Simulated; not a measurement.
**P vacancy (charge +3) in GaP: levels by LDA and G0W0**

Aim: see whether P vacancy (charge +3) in GaP puts levels into the gap, and how many-body corrections move them.

Main program and level: unnamed code; LDA, HSE06 and G0W0 in a supercell, plane waves, PAW.

**1. Set-up**

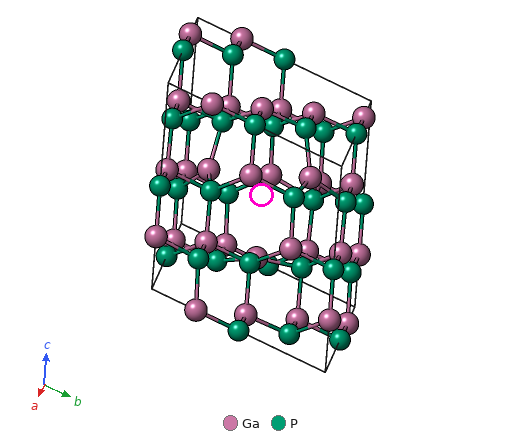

The starting structure, seen slightly off an axis (gallium pink, phosphorus teal). A ring marks the centre wherever it is empty. Some periodic images of atoms are drawn too.

The cell holds 31 atoms: 16 Ga and 15 P. Its edges and angles: a = 9.441 Å, b = 9.441 Å, c = 9.441 Å, α = 109.5°, β = 109.5°, γ = 109.5°. It derives from GaP. Nearest the centre at fractional (0.000, 0.250, 0.000): Ga5 at 2.88 Å, Ga2 at 2.88 Å, Ga16 at 2.88 Å, Ga1 at 2.88 Å, P25 at 3.89 Å, P27 at 3.89 Å, P30 at 3.89 Å, P20 at 3.89 Å. The cell carries charge +3.

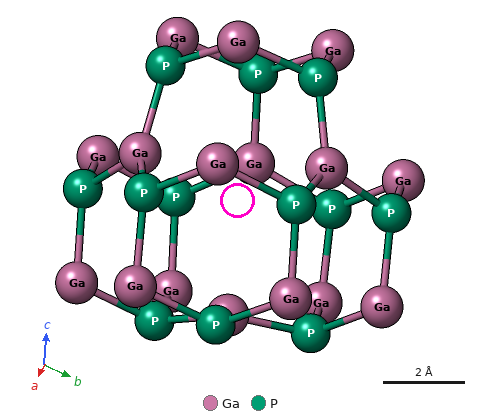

The atoms within 5 Å of the centre. A ring marks the centre wherever it is empty.

The structure was relaxed with LDA (ions only). The runs that relaxed it are not among those shown.

**2. The perfect supercell: LDA**

This step: DFT, LDA, plane waves, PAW; PAW set soft_1.

input.yaml reads:

```yaml
crystal:
  lattice:
    - [-5.4505, 5.4505, -5.4505]
    - [5.4505, 5.4505, 5.4505]
    - [5.4505, -5.4505, -5.4505]
  atoms:
    - { symbol: Ga, position: [0.0, 0.0, 0.0] }
    - { symbol: Ga, position: [0.25, 0.5, 0.25] }
    - { symbol: Ga, position: [0.5, 0.0, 0.5] }
    - { symbol: Ga, position: [0.75, 0.5, 0.75] }
    - { symbol: Ga, position: [0.75, 0.25, 0.0] }
    - { symbol: Ga, position: [0.0, 0.75, 0.25] }
    - { symbol: Ga, position: [0.25, 0.25, 0.5] }
    - { symbol: Ga, position: [0.5, 0.75, 0.75] }
    - { symbol: Ga, position: [0.5, 0.5, 0.0] }
    - { symbol: Ga, position: [0.75, 0.0, 0.25] }
    - { symbol: Ga, position: [0.0, 0.5, 0.5] }
    - { symbol: Ga, position: [0.25, 0.0, 0.75] }
    - { symbol: Ga, position: [0.25, 0.75, 0.0] }
    - { symbol: Ga, position: [0.5, 0.25, 0.25] }
    - { symbol: Ga, position: [0.75, 0.75, 0.5] }
    - { symbol: Ga, position: [0.0, 0.25, 0.75] }
    - { symbol: P, position: [0.0, 0.25, 0.0] }
    - { symbol: P, position: [0.25, 0.75, 0.25] }
    - { symbol: P, position: [0.5, 0.25, 0.5] }
    - { symbol: P, position: [0.75, 0.75, 0.75] }
    - { symbol: P, position: [0.75, 0.5, 0.0] }
    - { symbol: P, position: [0.0, 0.0, 0.25] }
    - { symbol: P, position: [0.25, 0.5, 0.5] }
    - { symbol: P, position: [0.5, 0.0, 0.75] }
    - { symbol: P, position: [0.5, 0.75, 0.0] }
    - { symbol: P, position: [0.75, 0.25, 0.25] }
    - { symbol: P, position: [0.0, 0.75, 0.5] }
    - { symbol: P, position: [0.25, 0.25, 0.75] }
    - { symbol: P, position: [0.25, 0.0, 0.0] }
    - { symbol: P, position: [0.5, 0.5, 0.25] }
    - { symbol: P, position: [0.75, 0.0, 0.5] }
    - { symbol: P, position: [0.0, 0.5, 0.75] }
kpoints:
  mp_grid: { grid: [2, 2, 2] }
hamiltonian:
  xc: lda
  pseudopotentials: { kind: paw, paw: { folder: soft_1 }, xc_functional: pbe }
scf:
  occupations: { method: fixed }
  n_extra_bands: 11
output:
  eigenvalues: true
```

On the command line:

```
> dft run input.yaml --threads 8 --pin off --max-ram 17510MiB --backend cpu --events-out ev --progress --plain --runs-dir out
```

Numbers of over 12 decimals in the logs are rounded to 6 here.

Output:

```text
scf.n_extra_bands = 11 over 144 filled bands (N_el = 288.0): the run solves 155 bands
Engine: dft, aarch64-unknown-linux-gnu
Pseudopotentials: kind: paw
Pseudopotential: Ga, paw, valence charge 13, recommended cutoff 420 eV (normal), soft_1/Ga.paw
Pseudopotential: P, paw, valence charge 5, recommended cutoff 420 eV (normal), soft_1/P.paw
Functional definition: SPW92
  exchange = slater_x
  correlation = pw_c
[...]
E_core_change = 29.533327  (= ΣΔE_core)
  E_smearing   = -0.000000  (= −TS)
  E_closure    = 0.000000  (closes the sum)
  Σ components = -70940.104983   (vs F -70940.104983, Δ=0.00e0)
--- Band table (eV) ---
  k-point 0: bands = [... 140 lower, 5.6111, 6.8277, 6.8277, 6.8277, 8.3241, 8.3241, 8.3241, 8.4357, ... 7 higher]
  k-point 1: bands = [... 140 lower, 5.4516, 5.4516, 6.5546, 6.5546, 8.8683, 8.8683, 9.4188, 9.4188, ... 7 higher]
  k-point 2: bands = [... 140 lower, 5.6976, 5.6976, 5.6976, 5.6976, 8.3278, 8.3278, 8.3278, 8.3278, ... 7 higher]
[key lines of the parts left out:]
SCF converged after 9 iterations
Free energy (F): -70940.104983 eV
Fermi energy:    6.827731 eV
```

Elapsed: 3.1 s, on 8 threads of Arm Neoverse V2, shared host; peak memory 1.7 GiB.

Numbers from this step:

| Property | Result |
| --- | --- |
| gap | 1.496 eV |
| valence top at | k = Γ |
| conduction bottom at | k = Γ |
| least direct gap | 1.496 eV |

In a supercell the zone is folded, so edges from different points of the primitive zone can meet at one k.

**3. The perfect supercell: G0W0**

Now the one-shot GW correction: screening in the RPA, then the self-energy of the levels asked for. This step takes PAW set soft_1 files.

This step: G0W0 on LDA, plane waves, PAW; PAW set soft_1.

Edit input.yaml of step 2 so:

```diff
@@ -45,4 +45,6 @@
   occupations: { method: fixed }
-  n_extra_bands: 11
-output:
-  eigenvalues: true
+gw:
+  n_empty_bands: 683
+  ecut_chi: 85.0
+  qp_bands: [v5, c5]
+  screening: { model: contour_deformation }
```

Output:

```text
[...]
Crystal: 32 atoms, lattice volume = 647.693 Å³
Basis set: ecut = 420 eV, 12623 PW (Γ)
Bands: 176, of which v1, the nominal top of the filled ones, is band 144 counted from 1 (143 counted from 0)
Symmetry: 384 space group operations
[...]
k-points: 3 of 8
[...]
0   147      8.3241    -6.9468    -3.6408   -10.9981  0.7871     8.7371     8.7346  root
[...]
2   146      8.3278    -9.4661    -3.6825   -13.9190  0.7777     9.1079     9.0981  root
     2   147      8.3278    -9.4661    -3.6825   -13.9190  0.7777     9.1079     9.0981  root
     2   148      8.3278    -9.4661    -3.6825   -13.9190  0.7777     9.1079     9.0981  root
     2   149      8.8684    -7.6153    -3.7353   -11.9576  0.7802     9.4814     9.4754  root
[key lines of the parts left out:]
SCF converged after 9 iterations
Free energy (F): -70940.104983 eV
Fermi energy:    6.827730 eV
```

Elapsed: 5.6 min, on 8 threads; peak memory 7.9 GiB.

This step gave:

```
bands summed                                 : 827
RPA ε∞ on this mesh (eigenvalues)            : 12.49, 12.49, 12.49
plane waves in the screening matrix          : 1157
G0W0 gap on the mesh                         : 1.978 eV
k of the valence top                         : 0, 0, 0
k of the conduction bottom                   : 0, 0, 0
starting gap on the mesh                     : 1.496 eV
least direct G0W0 gap on the computed points : 1.978 eV
```

The gap on the mesh goes from 1.50 eV to 1.98 eV, a correction of +0.48 eV. Between the two edge states, bare exchange in place of the xc potential would open the gap by 5.58 eV, and correlation takes back 5.09 eV.

**4. The perfect supercell: HSE06**

HSE06 mixes in a quarter of exact exchange at short range. Exchange couples all pairs of k points, which makes a full band path dear, so levels are read on the mesh and at chosen points.

This step: DFT, HSE06, plane waves, PAW; PAW set soft_1.

Edit input.yaml of step 3 so:

```diff
@@ -41,10 +41,8 @@
 hamiltonian:
-  xc: lda
-  pseudopotentials: { kind: paw, paw: { folder: soft_1 }, xc_functional: pbe }
+  xc: hse06
+  pseudopotentials: { kind: paw, paw: { folder: soft_1 } }
 scf:
   occupations: { method: fixed }
-gw:
-  n_empty_bands: 683
-  ecut_chi: 85.0
-  qp_bands: [v5, c5]
-  screening: { model: contour_deformation }
+  n_extra_bands: 7
+output:
+  eigenvalues: true
```

Output:

```text
[...]
davidson cushion auto → on  (no smearing: the cushion is to keep the highest requested band from converging to the state above it; pin scf.eigensolver.cushion to override)
Crystal: 32 atoms, lattice volume = 647.693 Å³
Basis set: ecut = 420 eV, 12623 PW (Γ)
Bands: 151, of which v1, the nominal top of the filled ones, is band 144 counted from 1 (143 counted from 0)
Symmetry: 384 space group operations
[...]
k-points: 3 of 8
[...]
Free energy (F): -72649.805275 eV
Frozen-core exchange: fock
[...]
Internal energy: -72649.805275 eV  (E = F + TS)
E sigma→0 (E₀):  -72649.805275 eV
Fermi energy:    6.633355 eV
[...]
--- Band table (eV) ---
  k-point 0: bands = [... 140 lower, 5.3359, 6.6334, 6.6334, 6.6334, 8.9228, 8.9228, 8.9228, 9.1981, ... 3 higher]
  k-point 1: bands = [... 140 lower, 5.2110, 5.2110, 6.3447, 6.3447, 9.5480, 9.5480, 10.2052, 10.2052, ... 3 higher]
  k-point 2: bands = [... 140 lower, 5.4221, 5.4221, 5.4221, 5.4221, 9.1409, 9.1409, 9.1409, 9.1409, ... 3 higher]
```

It took 84 s on 8 threads; peak memory 6.8 GiB.

This step gave:

* gap: 2.289 eV
* valence top at: k = Γ
* conduction bottom at: k = Γ
* least direct gap: 2.289 eV

The gap stands +0.79 eV against LDA.

**5. Is the closed shell lowest? The triplet at this geometry**

This step: DFT, LDA, plane waves, PAW; PAW set soft_1.

input.yaml reads:

```yaml
crystal:
  lattice:
    - [-5.4505, 5.4505, -5.4505]
    - [5.4505, 5.4505, 5.4505]
    - [5.4505, -5.4505, -5.4505]
  atoms:
    - { symbol: Ga, position: [0.0, -0.055032048, 0.0] }
    - { symbol: Ga, position: [0.305032048, 0.555032048, 0.305032048] }
    - { symbol: Ga, position: [0.5009227941, 0.0048092526, 0.5009227941] }
    - { symbol: Ga, position: [0.7461135414, 0.4951907474, 0.7461135414] }
    - { symbol: Ga, position: [0.694967952, 0.25, 0.0] }
    - { symbol: Ga, position: [0.0, 0.7490772059, 0.2538864586] }
    - { symbol: Ga, position: [0.2538864586, 0.25, 0.4990772059] }
    - { symbol: Ga, position: [0.5009227941, 0.7509227941, 0.7548092526] }
    - { symbol: Ga, position: [0.4990772059, 0.5038864586, 0.0] }
    - { symbol: Ga, position: [0.7461135414, -0.0038864586, 0.2451907474] }
    - { symbol: Ga, position: [0.0, 0.5038864586, 0.4990772059] }
    - { symbol: Ga, position: [0.2451907474, -0.0038864586, 0.7461135414] }
    - { symbol: Ga, position: [0.2538864586, 0.7490772059, 0.0] }
    - { symbol: Ga, position: [0.4990772059, 0.25, 0.2538864586] }
    - { symbol: Ga, position: [0.7548092526, 0.7509227941, 0.5009227941] }
    - { symbol: Ga, position: [0.0, 0.25, 0.694967952] }
    - { symbol: P, position: [0.2491874413, 0.7545955717, 0.2491874413] }
    - { symbol: P, position: [0.5, 0.25, 0.5] }
    - { symbol: P, position: [0.7445918696, 0.7454044283, 0.7445918696] }
    - { symbol: P, position: [0.7508125587, 0.5054081304, 0.0] }
    - { symbol: P, position: [0.0, 0.0008125587, 0.2554081304] }
    - { symbol: P, position: [0.2491874413, 0.4991874413, 0.5045955717] }
    - { symbol: P, position: [0.4954044283, -0.0054081304, 0.7445918696] }
    - { symbol: P, position: [0.5, 0.75, 0.0] }
    - { symbol: P, position: [0.7508125587, 0.25, 0.2554081304] }
    - { symbol: P, position: [0.0, 0.75, 0.5] }
    - { symbol: P, position: [0.2554081304, 0.25, 0.7508125587] }
    - { symbol: P, position: [0.2554081304, 0.0008125587, 0.0] }
    - { symbol: P, position: [0.5045955717, 0.4991874413, 0.2491874413] }
    - { symbol: P, position: [0.7445918696, -0.0054081304, 0.4954044283] }
    - { symbol: P, position: [0.0, 0.5054081304, 0.7508125587] }
total_charge: 3
kpoints:
  mp_grid: { grid: [2, 2, 2] }
hamiltonian:
  xc: lda
  pseudopotentials: { kind: paw, paw: { folder: soft_1 }, xc_functional: pbe }
scf:
  occupations: { method: fermi_dirac, width: 0.01 }
  n_extra_bands: 14
output:
  eigenvalues: true
magnetization:
  spin_polarized: true
  initial_magnetization: 2.0
  spin_locking: { lock_magnetization: hard }
```

Output:

```text
Warning: the band count 155 (scf.n_extra_bands) hosts the net moment |M| = 2.0000 μB (N_el = 280) but caps the reachable moment at 2·n_bands − N_el = 30.0000 μB, below the 172 bands that the automatic rule leaves for it — a moment growing past the seed, or the majority channel's smearing tail, pins there with fewer empty majority states than that count leaves; raise or omit scf.n_extra_bands unless the cap is intended
[...]
k-point 0 ↑: bands = [... 136 lower, 5.3907, 6.0495, 6.0495, 6.0495, 6.7375, 7.5933, 8.1716, 8.1716, ... 11 higher]
  k-point 1 ↑: bands = [... 136 lower, 4.9268, 5.1127, 5.5191, 6.0552, 7.5280, 8.0530, 8.1295, 8.3651, ... 11 higher]
  k-point 2 ↑: bands = [... 136 lower, 4.9766, 5.4191, 5.4191, 5.4191, 6.9577, 7.8634, 7.8634, 7.8634, ... 11 higher]
  k-point 2 ↓: bands = [... 136 lower, 5.0314, 5.4742, 5.4742, 5.4742, 7.1336, 7.9113, 7.9113, 7.9113, ... 11 higher]
[key lines of the parts left out:]
SCF converged after 11 iterations
Magnetization: 2.0000 μB (141.0000 up, 139.0000 down)
Free energy (F): -70230.301125 eV
Fermi energy:    6.812645 (↑ 7.569993, ↓ 6.097304) eV
```

Elapsed: 7.5 s, on 8 threads; peak memory 2.6 GiB.

**6. The defect cell: LDA**

Edit input.yaml of step 5 so:

```diff
@@ -44,9 +44,17 @@
 scf:
-  occupations: { method: fermi_dirac, width: 0.01 }
-  n_extra_bands: 14
+  occupations: { method: fixed }
+  n_extra_bands: 11
 output:
   eigenvalues: true
-magnetization:
-  spin_polarized: true
-  initial_magnetization: 2.0
-  spin_locking: { lock_magnetization: hard }
+  band_densities:
+    - { bands: [v5, v5] }
+    - { bands: [v4, v4] }
+    - { bands: [v3, v3] }
+    - { bands: [v2, v2] }
+    - { bands: [v1, v1] }
+    - { bands: [c1, c1] }
+    - { bands: [c2, c2] }
+    - { bands: [c3, c3] }
+    - { bands: [c4, c4] }
+    - { bands: [c5, c5] }
+  volumetric_format: npy
```

Output:

```text
[...]
Crystal: 31 atoms, lattice volume = 647.693 Å³
Basis set: ecut = 420 eV, 12623 PW (Γ)
Bands: 151, of which v1, the nominal top of the filled ones, is band 140 counted from 1 (139 counted from 0)
Symmetry: 24 space group operations
[...]
k-points: 3 of 8
[...]
SCF iter   1: F=—  HF=-70239.742329 eV  |F-HF|=—  |Δ(HF+E_count)|=         —  Δρ=6.70e-2  dr2=2.09e1  ethr=3.10e-3  ⟨swp⟩=6.0  Hψ=1589  notcnv=0  defer=21
[...]
SCF iter  11: F=-70231.506605 eV  HF=-70231.506605 eV  |F-HF|=6.18e-9  |Δ(HF+E_count)|=   4.42e-7  Δρ=2.15e-6  dr2=4.30e-8  ethr=3.57e-11  ⟨swp⟩=14.0  Hψ=2118  notcnv=0
SCF 1 converged in 11 iterations: F = -70231.506605 eV  dr2 = 4.30e-8
[...]
SCF converged after 11 iterations
Free energy (F): -70231.506605 eV
[...]
Internal energy: -70231.506605 eV  (E = F + TS)
E sigma→0 (E₀):  -70231.506605 eV
Fermi energy:    6.179771 eV
[...]
--- Band table (eV) ---
  k-point 0: bands = [... 136 lower, 5.4709, 6.1669, 6.1669, 6.1669, 6.7485, 7.6455, 8.2364, 8.2364, ... 7 higher]
  k-point 1: bands = [... 136 lower, 5.0311, 5.1926, 5.6059, 6.1798, 7.5344, 8.0558, 8.1727, 8.4020, ... 7 higher]
  k-point 2: bands = [... 136 lower, 5.1075, 5.5089, 5.5089, 5.5089, 6.9685, 7.9473, 7.9473, 7.9473, ... 7 higher]
--- Band densities, each state counted as filled ---
  window                                       electrons  max residual (eV)  cut levels
  bands: [v5, v5]                               2.000000             1.3e-5           2
  bands: [v4, v4]                               2.000000             1.3e-5           2
  bands: [v3, v3]                               2.000000             2.0e-5           2
  bands: [v2, v2]                               2.000000             2.0e-5           2
  bands: [v1, v1]                               2.000000             2.0e-5           2
  bands: [c1, c1]                               2.000000             7.2e-7           0
  bands: [c2, c2]                               2.000000             1.3e-6           1
  bands: [c3, c3]                               2.000000             1.3e-6           2
  bands: [c4, c4]                               2.000000             1.3e-6           2
  bands: [c5, c5]                               2.000000             1.2e-6           1
```

The job ended after 15 s (8 threads; peak memory 2.1 GiB; 1.8 min of CPU time).

This step gave:

```yaml
highest_filled_to_lowest_empty_level: 0.5687 eV
highest_filled_level_at: k = (0.000, 0.000, -0.500)
lowest_empty_level_at: k = Γ
least_direct_gap: 0.5816 eV
```

Levels on the run's own zero; densities are means over the k mesh. Frontier bands, by row:

| band | lowest (eV) | highest (eV) | share of its density within 3 A of the centre | share of the cell's volume | participation ratio |
| --- | --- | --- | --- | --- | --- |
| v5 | 5.026 | 5.471 | 0.0336 | 0.1746 | 0.3005 |
| v4 | 5.031 | 5.471 | 0.0525 | 0.1746 | 0.4187 |
| v3 | 5.193 | 6.167 | 0.131 | 0.1746 | 0.4114 |
| v2 | 5.509 | 6.167 | 0.1255 | 0.1746 | 0.4347 |
| v1 | 5.509 | 6.18 | 0.0545 | 0.1746 | 0.3568 |
| c1 | 6.748 | 7.534 | 0.3957 | 0.1746 | 0.3231 |
| c2 | 7.646 | 8.056 | 0.3284 | 0.1746 | 0.3841 |
| c3 | 7.947 | 8.236 | 0.1456 | 0.1746 | 0.5612 |
| c4 | 7.947 | 8.402 | 0.2135 | 0.1746 | 0.5528 |
| c5 | 8.236 | 8.593 | 0.2097 | 0.1746 | 0.6017 |

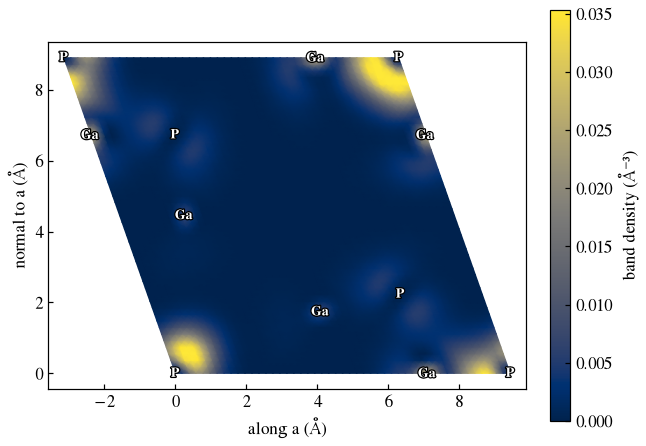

Band density in the ac plane at fractional y = 0.250, through the centre, with atoms of Ga and P within 0.45 Å of it.

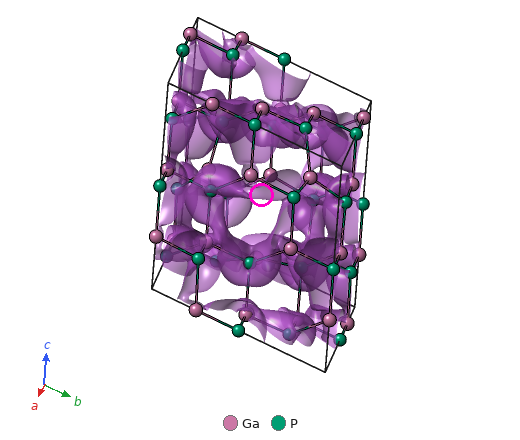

Surface of band density = 0.0039 Å⁻³, which holds about 70 % of the integral of its size. A ring marks the centre wherever it is empty.

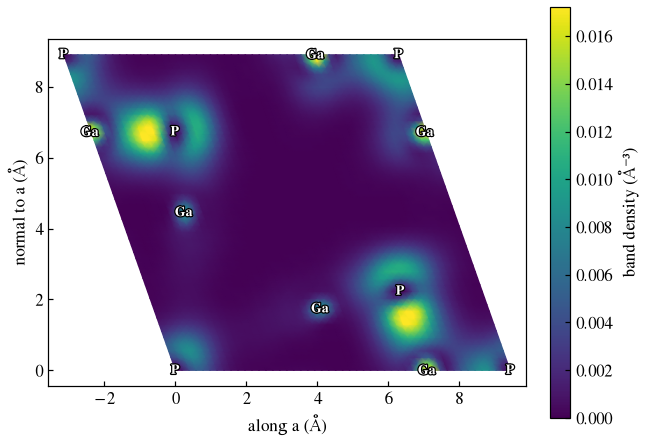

Band density in the ac plane at fractional y = 0.250, through the centre, with atoms of Ga and P within 0.45 Å of it.

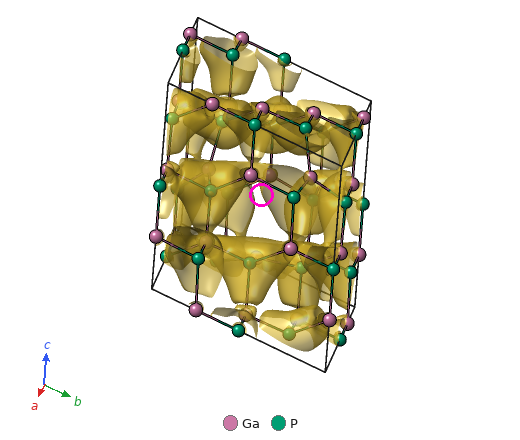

Surface of band density = 0.0036 Å⁻³, which holds about 70 % of the integral of its size. A ring marks the centre wherever it is empty.

The triplet lies +1.21 eV from this closed shell.

[end of part 1 of 2]

[Paths, hosts, dates, memory and timing lines, banners, echoed tables and standing remarks are left out of the program output.]

[Logs are printed without paths, hosts, clocks, repeated set-up lines and the standing remarks that a program may print on its own settings, such as how far it seeks lower states.]

[Runs of the session that timed out or met a known fault of the program may be left out.]

[Cells called generated may have been cut or substituted from an entry of the Crystallography Open Database or the Materials Project.]

[Hosts, paths, dates, database ids (printed as entryN), source tags and the programs' standing remarks are cut or masked in the printed files.]
